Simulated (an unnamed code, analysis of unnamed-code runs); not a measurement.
## Does the charge change how K moves in K4ZnP2 (R-3m)?

Aim: compare the barrier of one jump in K4ZnP2 (R-3m) across charge states. The case: V_K hop (3.9 Å), in a cell of 28 host atoms with 1 K taken out.

Main program and level: analysis of the unnamed code runs 0.2.0; migration barriers of one hop by charge state from climbing-image bands, PBEsol; no image-charge correction, which largely cancels along a path.

### Step 1. Set-up

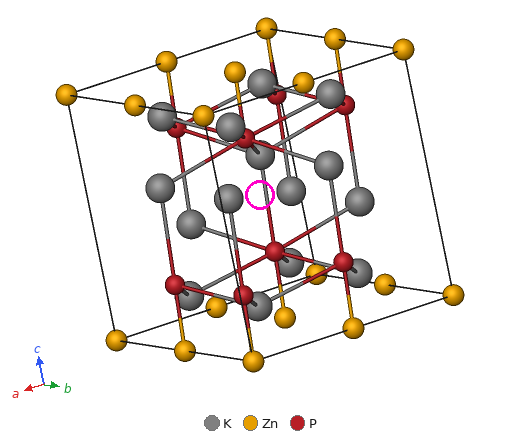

The cell as given, from a free direction (potassium grey, zinc orange, phosphorus red). A ring marks the middle of the ideal hop wherever no atom is near it. Bonds to atoms that aren't drawn are left out. Some periodic images of atoms are drawn too.

The cell holds 27 atoms: 15 K, 4 Zn and 8 P. Cell: a = 11.153 Å, b = 11.153 Å, c = 9.218 Å, α = 72.4°, β = 72.4°, γ = 60.0°. It derives from K4ZnP2 (space group R-3m). Nearest the centre at fractional (0.500, 0.500, 0.500): K1 at 1.94 Å, P6 at 2.66 Å, P27 at 2.67 Å, K17 at 4.08 Å, K10 at 4.08 Å, K18 at 4.08 Å, K11 at 4.08 Å, K16 at 4.39 Å.

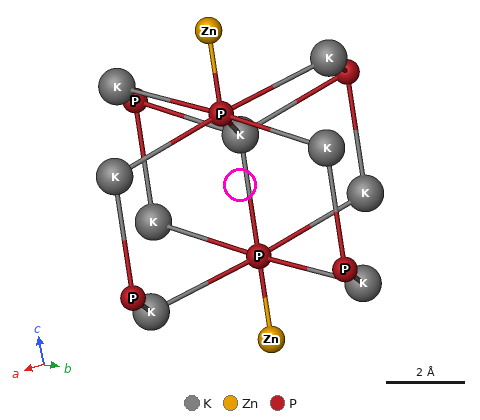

The atoms within 5 Å of the centre. A ring marks the middle of the ideal hop wherever no atom is near it.

Structure file:

```xyz
27
Lattice="-5.5764 9.6587 0.0000 -11.1529 0.0000 0.0000 -2.7882 1.6098 8.6375" Properties=species:S:1:pos:R:3 pbc="T T T"
K    -8.3647    4.8293    5.4016
K    -2.7882    1.6098    3.2359
K    -5.5764    3.2196    1.3445
K    -5.5764    3.2196    7.2930
Zn    0.0000    0.0000    0.0000
P    -8.3647    4.8293    2.1957
P    -2.7882    1.6098    6.4419
K   -13.9411    4.8293    5.4016
K    -8.3647    1.6098    3.2359
K   -11.1529    3.2196    1.3445
K   -11.1529    3.2196    7.2930
Zn   -5.5764    0.0000    0.0000
P   -13.9411    4.8293    2.1957
P    -8.3647    1.6098    6.4419
K   -11.1529    9.6587    5.4016
K    -5.5764    6.4391    3.2359
K    -8.3647    8.0489    1.3445
K    -8.3647    8.0489    7.2930
Zn   -2.7882    4.8293    0.0000
P   -11.1529    9.6587    2.1957
P    -5.5764    6.4391    6.4419
K   -16.7293    9.6587    5.4016
K   -13.9411    8.0489    1.3445
K   -13.9411    8.0489    7.2930
Zn   -8.3647    4.8293    0.0000
P   -16.7293    9.6587    2.1957
P   -11.1529    6.4391    6.4419
```

The cell's shortest repeat is 9.2 Å.

### Step 2. The bands

Climbing-image bands with the unnamed code at one point at (¼, ¼, ¼), on 4 threads of Arm Neoverse V2, shared host:

```csv
charge,moment (μB),images,iterations,energies along the band (eV),time
−1,0,5,10,"0.00, 0.08, 0.26, 0.36, 0.26, 0.08, 0.00",6.1 min
0,1,5,11,"0.00, 0.07, 0.24, 0.33, 0.24, 0.07, 0.00",19 min
```

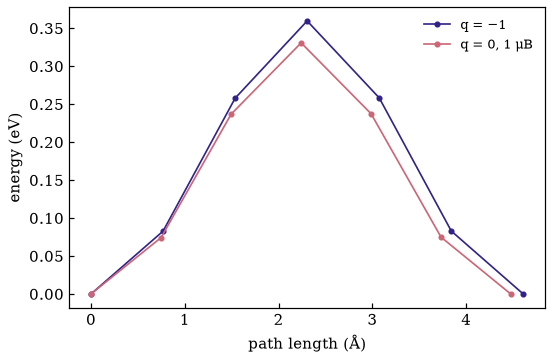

Energy along the path, by charge.

### Step 3. Barriers and rates

Arrhenius rates with an assumed prefactor of 1e13 per second. Table of hop rate by temperature:

| temperature (K) | charge -1 (1/s) | charge +0, moment 1 (1/s) |
| --- | --- | --- |
| 200 | 8679 | 46154 |
| 300 | 9.1e6 | 2.8e7 |
| 400 | 2.9e8 | 6.8e8 |
| 600 | 9.5e9 | 1.7e10 |
| 800 | 5.4e10 | 8.2e10 |
| 1000 | 1.5e11 | 2.2e11 |

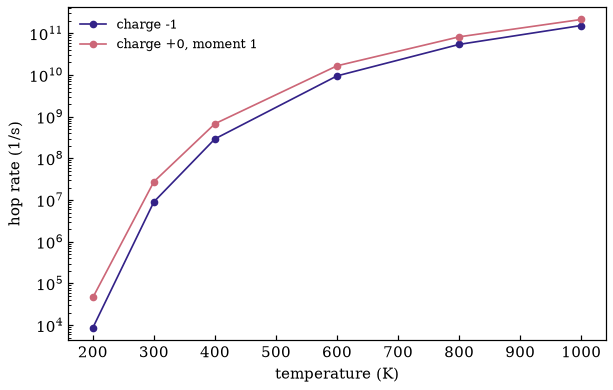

Hop rate, plotted against temperature.

### Step 4. Summary of results

```json
{"barrier at charge minus 1": "0.36 eV", "barrier at charge 0, 1 μB": "0.33 eV"}
```

The barriers lie within 0.03 eV of each other, so the charge hardly changes this hop. No image-charge correction is applied. What this leaves open: one k-point off the zone centre stands for the whole zone.

[Logs are printed without paths, hosts, clocks, repeated set-up lines and the standing remarks that a program may print on its own settings, such as how far it seeks lower states.]

[Hosts, paths, dates, database ids (printed as entryN), source tags and the programs' standing remarks are cut or masked in the printed files.]
